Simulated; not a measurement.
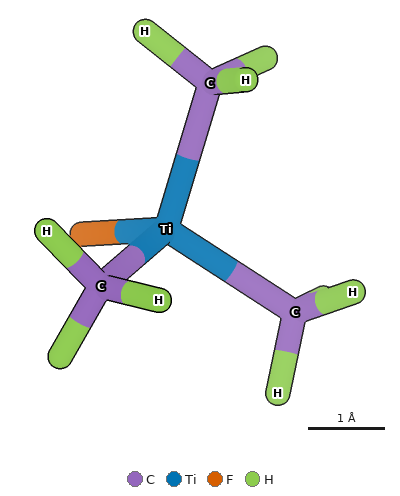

**Figure 1.** The starting structure (stick view, seen at a tilt). Sticks mark near contacts. Bond lengths as drawn: C–H 1.09 to 1.10 Å, C–Ti 2.06 Å and F–Ti 1.76 Å.

Run report: C₃H₉FTi, molecular dynamics (part 1 of 2)

System: C₃H₉FTi, SMILES [CH3][Ti]([CH3])([CH3])[F].
Method: RKS BLYP-d3bjatm/6-31G*.

The geometry comes from this level: PBE0-D4/def2-TZVP.

## Input
```yaml
crystal:
  periodic: [false, false, false]
  atoms:
    - {symbol: C, position_ang: [-1.584972, 1.088356, -0.028030]}
    - {symbol: Ti, position_ang: [0.306815, 0.357022, -0.370151]}
    - {symbol: C, position_ang: [1.252000, 0.188339, 1.448905]}
    - {symbol: C, position_ang: [0.113797, -1.535298, -1.152956]}
    - {symbol: F, position_ang: [1.207451, 1.407199, -1.460133]}
    - {symbol: H, position_ang: [-2.201292, 0.301829, 0.422147]}
    - {symbol: H, position_ang: [-1.533267, 1.936249, 0.664254]}
    - {symbol: H, position_ang: [-2.054260, 1.421092, -0.959247]}
    - {symbol: H, position_ang: [1.590216, 1.164685, 1.810044]}
    - {symbol: H, position_ang: [0.557405, -0.242207, 2.179132]}
    - {symbol: H, position_ang: [2.120132, -0.473535, 1.354189]}
    - {symbol: H, position_ang: [-0.209959, -2.222583, -0.363185]}
    - {symbol: H, position_ang: [1.062802, -1.889317, -1.567746]}
    - {symbol: H, position_ang: [-0.639769, -1.531030, -1.948420]}
basis:
  gaussian: {orbitals: "6-31G*"}
hamiltonian: {xc: {name: BLYP}, dispersion: d3bjatm}
md: {timestep: 0.5 fs, n_steps: 20, ensemble: nvt_nose_hoover, temperature: 700, initial_velocities: maxwell_boltzmann, seed: 852}
```

Run as:
```bash
dft run in.yaml --threads 2 --pin off --events-out ev --progress --plain --max-ram 32768MiB --backend cpu
```

## Output
```
Functional definition: BLYP
  name "BLYP"
  cite "Becke, Phys. Rev. A 38, 3098 (1988) doi:10.1103/PhysRevA.38.3098"
  cite "Lee, Yang & Parr, Phys. Rev. B 37, 785 (1988) doi:10.1103/PhysRevB.37.785"
  parameter beta = 0.0042
  parameter a = 0.04918
  parameter b = 0.132
  parameter c = 0.2533
  parameter d = 0.349
  exchange = b88_x(beta = beta)
  correlation = lyp_c(a = a, b = b, c = c, d = d)
1439 factors; their error is unknown
mean field evaluation 1: about -29062.9534 eV, gradient 1.1e2 eV
mean field evaluation 2: about -28601.5750 eV, gradient 4.5e2 eV
mean field evaluation 4: about -29076.0175 eV, gradient 7.8e1 eV
mean field evaluation 8: about -29088.5700 eV, gradient 2.6e-1 eV
mean field evaluation 16: about -29088.4950 eV, gradient 5.3e-3 eV
mean field -29088.49501232 eV, -1068.9824748125 hartree, gradient 6.3e-5 eV, S^2 0.000000; 0 other end points of the search recorded, 0 dependent functions left out
the calculation of the forces begins
reference -29088.49549783 eV, -1068.9824926547 hartree; 29, 29 occupied and 85, 85 virtual orbitals, 1439 factors
md step     0: t =     0.00 fs  T =   700.0 K  F+E_penalty+E_count = -29089.10788483 eV  E_kin = 1.085784 eV  conserved = -29088.02210084 eV  (33 SCF iters)
these checks for a lower state are left out or cut short: starts, cluster_reference, orbital_swaps, neighbouring_geometries, increment
1439 factors; their error is unknown
mean field -29088.46978859 eV, -1068.9815478577 hartree, gradient 1.8e-5 eV, S^2 0.000000; 0 other end points of the search recorded, 0 dependent functions left out
[... from here on the field's lines of each further geometry are left out, up to the last ...]
md step     1: t =     0.50 fs  T =   684.5 K  F+E_penalty+E_count = -29089.08344046 eV  E_kin = 1.061756 eV  conserved = -29088.02168413 eV  (34 SCF iters, 3 dispersion substeps)
md step     2: t =     1.00 fs  T =   645.2 K  F+E_penalty+E_count = -29089.02138321 eV  E_kin = 1.000720 eV  conserved = -29088.02066479 eV  (33 SCF iters, 3 dispersion substeps)
md step     3: t =     1.50 fs  T =   591.8 K  F+E_penalty+E_count = -29088.93733678 eV  E_kin = 0.917908 eV  conserved = -29088.01943553 eV  (34 SCF iters, 3 dispersion substeps)
md step     4: t =     2.00 fs  T =   536.3 K  F+E_penalty+E_count = -29088.85027720 eV  E_kin = 0.831866 eV  conserved = -29088.01842910 eV  (34 SCF iters, 3 dispersion substeps)
md step     5: t =     2.50 fs  T =   488.7 K  F+E_penalty+E_count = -29088.77589751 eV  E_kin = 0.758003 eV  conserved = -29088.01793217 eV  (34 SCF iters, 3 dispersion substeps)
md step     6: t =     3.00 fs  T =   454.0 K  F+E_penalty+E_count = -29088.72216629 eV  E_kin = 0.704265 eV  conserved = -29088.01796790 eV  (34 SCF iters, 3 dispersion substeps)
md step     7: t =     3.50 fs  T =   432.3 K  F+E_penalty+E_count = -29088.68882431 eV  E_kin = 0.670596 eV  conserved = -29088.01833467 eV  (35 SCF iters, 3 dispersion substeps)
md step     8: t =     4.00 fs  T =   420.1 K  F+E_penalty+E_count = -29088.67026978 eV  E_kin = 0.651653 eV  conserved = -29088.01877339 eV  (35 SCF iters, 3 dispersion substeps)
md step     9: t =     4.50 fs  T =   413.0 K  F+E_penalty+E_count = -29088.65946014 eV  E_kin = 0.640564 eV  conserved = -29088.01911495 eV  (35 SCF iters, 3 dispersion substeps)
md step    10: t =     5.00 fs  T =   407.2 K  F+E_penalty+E_count = -29088.65061006 eV  E_kin = 0.631581 eV  conserved = -29088.01932244 eV  (35 SCF iters, 3 dispersion substeps)
md step    11: t =     5.50 fs  T =   400.3 K  F+E_penalty+E_count = -29088.64000170 eV  E_kin = 0.620952 eV  conserved = -29088.01942962 eV  (34 SCF iters, 3 dispersion substeps)
md step    12: t =     6.00 fs  T =   391.1 K  F+E_penalty+E_count = -29088.62567856 eV  E_kin = 0.606694 eV  conserved = -29088.01946187 eV  (33 SCF iters, 3 dispersion substeps)
md step    13: t =     6.50 fs  T =   379.3 K  F+E_penalty+E_count = -29088.60717020 eV  E_kin = 0.588364 eV  conserved = -29088.01939164 eV  (35 SCF iters, 3 dispersion substeps)
md step    14: t =     7.00 fs  T =   365.8 K  F+E_penalty+E_count = -29088.58590157 eV  E_kin = 0.567452 eV  conserved = -29088.01915318 eV  (35 SCF iters, 3 dispersion substeps)
md step    15: t =     7.50 fs  T =   353.4 K  F+E_penalty+E_count = -29088.56605744 eV  E_kin = 0.548176 eV  conserved = -29088.01871234 eV  (35 SCF iters, 3 dispersion substeps)
md step    16: t =     8.00 fs  T =   346.6 K  F+E_penalty+E_count = -29088.55487990 eV  E_kin = 0.537694 eV  conserved = -29088.01815416 eV  (35 SCF iters, 3 dispersion substeps)
md step    17: t =     8.50 fs  T =   351.1 K  F+E_penalty+E_count = -29088.56115995 eV  E_kin = 0.544560 eV  conserved = -29088.01771867 eV  (34 SCF iters, 3 dispersion substeps)
md step    18: t =     9.00 fs  T =   370.8 K  F+E_penalty+E_count = -29088.59150614 eV  E_kin = 0.575081 eV  conserved = -29088.01771440 eV  (34 SCF iters, 3 dispersion substeps)
md step    19: t =     9.50 fs  T =   405.5 K  F+E_penalty+E_count = -29088.64576523 eV  E_kin = 0.628932 eV  conserved = -29088.01831876 eV  (34 SCF iters, 3 dispersion substeps)
the calculation of the forces begins
reference -29088.08853548 eV, -1068.9675370642 hartree; 29, 29 occupied and 85, 85 virtual orbitals, 1439 factors
1439 factors; their error is unknown
mean field evaluation 192: about -29076.0326 eV, gradient 7.9e1 eV
mean field -29088.08805152 eV, -1068.9675192793 hartree, gradient 1.7e-5 eV, S^2 0.000000; 1 other end points of the search recorded, 0 dependent functions left out
the calculation of the forces begins
reference -29088.08853548 eV, -1068.9675370642 hartree; 29, 29 occupied and 85, 85 virtual orbitals, 1439 factors
md step    20: t =    10.00 fs  T =   449.2 K  F+E_penalty+E_count = -29088.71451068 eV  E_kin = 0.696820 eV  conserved = -29088.01940751 eV  (34 SCF iters, 3 dispersion substeps)
```

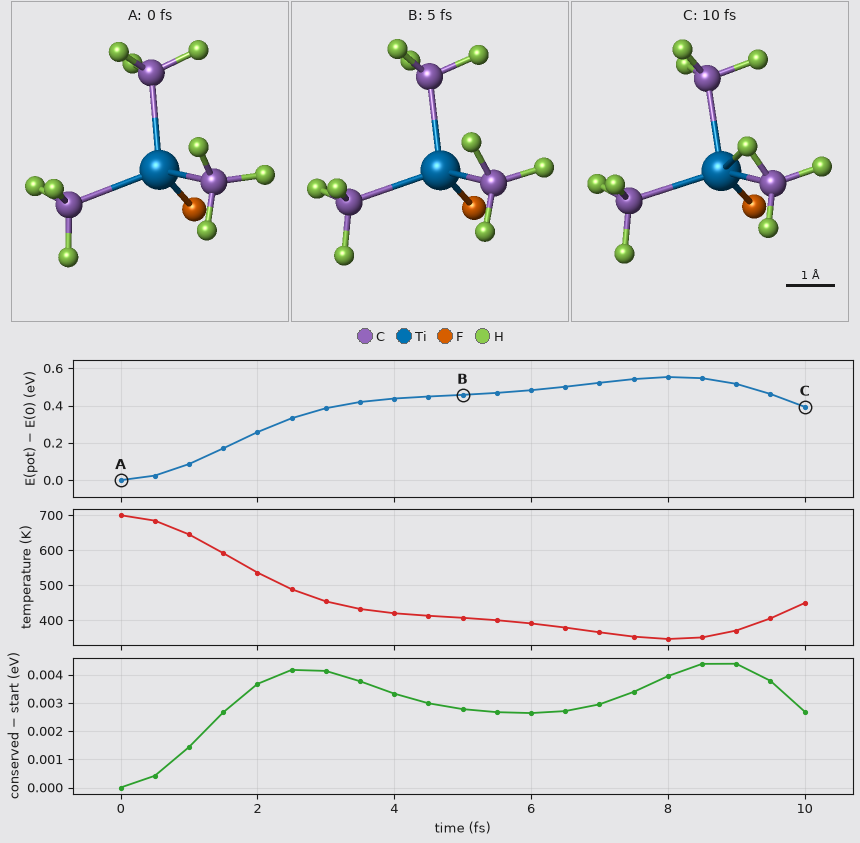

**Figure 2.** Frames of the molecular dynamics (ball-and-stick, seen at a tilt) above the curves, on which the letters mark them. The trajectory kept here has 21 frames over 10 fs. The temperature starts at 700 K, ranges from 347 to 700 K and averages 384 K over the second half. The potential energy ends 0.393 eV above its first value. The conserved quantity stays within 0.0044 eV. After an unweighted best fit of the last frame on the first, the root-mean-square displacement is 0.15 Å, and H6 has moved furthest (0.32 Å).

```
Total energy: -29088.71499463 eV, -1068.9905590136 hartree
Atom 0 at    -1.577655     1.104212     0.011149 Å, force     0.685997     0.350117    -1.319383 eV/Å
Atom 1 at     0.280126     0.390967    -0.380736 Å, force     0.750111     0.824263     0.517774 eV/Å
Atom 2 at     1.221283     0.102080     1.423913 Å, force    -0.093012     0.232529     0.691137 eV/Å
Atom 3 at     0.192330    -1.471222    -1.062159 Å, force     0.005965    -1.084111    -1.989622 eV/Å
Atom 4 at     1.225220     1.351580    -1.499591 Å, force     0.283966     0.328255    -0.281130 eV/Å
Atom 5 at    -1.869302     0.175653     0.415917 Å, force    -0.946768    -1.667283     1.037145 eV/Å
Atom 6 at    -1.678334     1.893482     0.722792 Å, force    -0.253913     0.893539     0.624592 eV/Å
Atom 7 at    -2.125679     1.236496    -0.922944 Å, force    -0.334659     0.390436    -0.237095 eV/Å
Atom 8 at     1.597958     1.045064     1.857718 Å, force    -0.125982     0.227651     0.012777 eV/Å
Atom 9 at     0.475880    -0.328770     2.161357 Å, force     0.749006    -0.001700    -0.535527 eV/Å
Atom 10 at     2.129651    -0.511608     1.263807 Å, force    -0.325771    -0.342661     0.167898 eV/Å
Atom 11 at    -0.256776    -2.240761    -0.456150 Å, force    -0.623000    -0.443493     0.667247 eV/Å
Atom 12 at     1.120258    -1.932931    -1.453454 Å, force     0.260569     0.333009     0.190686 eV/Å
Atom 13 at    -0.426138    -1.359719    -2.002467 Å, force    -0.032507    -0.040551     0.453499 eV/Å
Dipole moment:    -0.168729    -0.156540     0.098865 e Å
```

## Trajectory as extended XYZ (Å, eV, eV/Å), 15 of the 21 frames kept, from step=0 to step=20
```
14
Properties=species:S:1:pos:R:3:forces:R:3 step=0 time_fs=0.0 energy=-29089.10789 temperature=700.0
C    -1.5850    1.0884   -0.0280    0.0480   0.0069  -0.0291
Ti    0.3068    0.3570   -0.3702    0.0883   0.1029  -0.1091
C     1.2520    0.1883    1.4489   -0.0014   0.0270  -0.0510
C     0.1138   -1.5353   -1.1530    0.0252   0.0534  -0.0060
F     1.2075    1.4072   -1.4601    0.0644   0.0751  -0.0776
H    -2.2013    0.3018    0.4221   -0.1953  -0.2463   0.1343
H    -1.5333    1.9362    0.6643    0.0121   0.2657   0.2177
H    -2.0543    1.4211   -0.9592   -0.1670   0.1061  -0.2838
H     1.5902    1.1647    1.8100    0.1109   0.3005   0.1338
H     0.5574   -0.2422    2.1791   -0.2182  -0.1288   0.2315
H     2.1201   -0.4735    1.3542    0.2736  -0.2090  -0.0258
H    -0.2100   -2.2226   -0.3632   -0.0958  -0.2187   0.2490
H     1.0628   -1.8893   -1.5677    0.2936  -0.1323  -0.1331
H    -0.6398   -1.5310   -1.9484   -0.2385  -0.0025  -0.2508
14
Properties=species:S:1:pos:R:3:forces:R:3 step=1 time_fs=0.5 energy=-29089.08344 temperature=684.5
C    -1.5836    1.0907   -0.0273   -0.1795  -0.2462   0.4922
Ti    0.3053    0.3585   -0.3708    0.1415   0.1528  -0.0443
C     1.2488    0.1820    1.4482    0.3175   0.4280  -0.3939
C     0.1174   -1.5292   -1.1480    0.0802  -0.2682   0.3908
F     1.2081    1.4042   -1.4619    0.0793   0.0952  -0.0959
H    -2.1940    0.2750    0.4276    0.1229   0.2142  -0.0808
H    -1.5344    1.9422    0.6799   -0.0610  -0.0291  -0.0738
H    -2.0554    1.4030   -0.9614   -0.2190   0.1958  -0.3045
H     1.5970    1.1534    1.8135    0.0583   0.3601   0.1133
H     0.5577   -0.2321    2.1666   -0.5151  -0.4132   0.5960
H     2.1255   -0.4609    1.3466    0.3013  -0.3845  -0.0170
H    -0.2082   -2.2350   -0.3604   -0.0610   0.0270   0.0078
H     1.0552   -1.8966   -1.5653    0.4873  -0.1311  -0.1444
H    -0.6139   -1.5223   -1.9507   -0.5525  -0.0009  -0.4456
14
Properties=species:S:1:pos:R:3:forces:R:3 step=3 time_fs=1.5 energy=-29088.93734 temperature=591.8
C    -1.5809    1.0952   -0.0256   -0.5301  -0.6407   1.2514
Ti    0.3023    0.3615   -0.3721    0.2403   0.2559   0.0857
C     1.2428    0.1697    1.4464    0.9902   1.1278  -0.9626
C     0.1245   -1.5173   -1.1378    0.1832  -0.9223   0.9382
F     1.2096    1.3982   -1.4654    0.1088   0.1350  -0.1317
H    -2.1779    0.2237    0.4375    0.5810   0.9796  -0.4037
H    -1.5374    1.9531    0.7099   -0.1872  -0.5246  -0.5910
H    -2.0593    1.3683   -0.9678   -0.2646   0.3261  -0.2348
H     1.6107    1.1334    1.8210   -0.0717   0.3975   0.0531
H     0.5539   -0.2156    2.1467   -1.0116  -0.8899   1.2084
H     2.1384   -0.4388    1.3312    0.2497  -0.6429   0.0159
H    -0.2050   -2.2589   -0.3552   -0.0104   0.4832  -0.4095
H     1.0439   -1.9120   -1.5614    0.7404  -0.0904  -0.1116
H    -0.5668   -1.5048   -1.9587   -1.0180   0.0056  -0.7077
14
Properties=species:S:1:pos:R:3:forces:R:3 step=4 time_fs=2.0 energy=-29088.85028 temperature=536.3
C    -1.5797    1.0973   -0.0244   -0.6552  -0.7823   1.4534
Ti    0.3008    0.3630   -0.3727    0.2856   0.3089   0.1477
C     1.2400    0.1639    1.4453    1.2522   1.3648  -1.0991
C     0.1282   -1.5115   -1.1324    0.2138  -1.2344   1.0094
F     1.2103    1.3952   -1.4672    0.1232   0.1546  -0.1490
H    -2.1680    0.2012    0.4411    0.7151   1.2558  -0.5030
H    -1.5395    1.9570    0.7231   -0.2374  -0.6987  -0.7897
H    -2.0622    1.3520   -0.9720   -0.2536   0.3679  -0.1430
H     1.6174    1.1249    1.8251   -0.1454   0.3798   0.0170
H     0.5486   -0.2103    2.1407   -1.1174  -1.0293   1.3620
H     2.1458   -0.4300    1.3236    0.1655  -0.7206   0.0417
H    -0.2035   -2.2695   -0.3539   -0.0024   0.6660  -0.5607
H     1.0408   -1.9201   -1.5599    0.7828  -0.0419  -0.0640
H    -0.5467   -1.4961   -1.9652   -1.1267   0.0093  -0.7226
```

The run behind this (14 atoms in its input) took 67 s (wall time) on 2 threads of AMD EPYC 7R13. The host was shared with other jobs. The program was a development build.
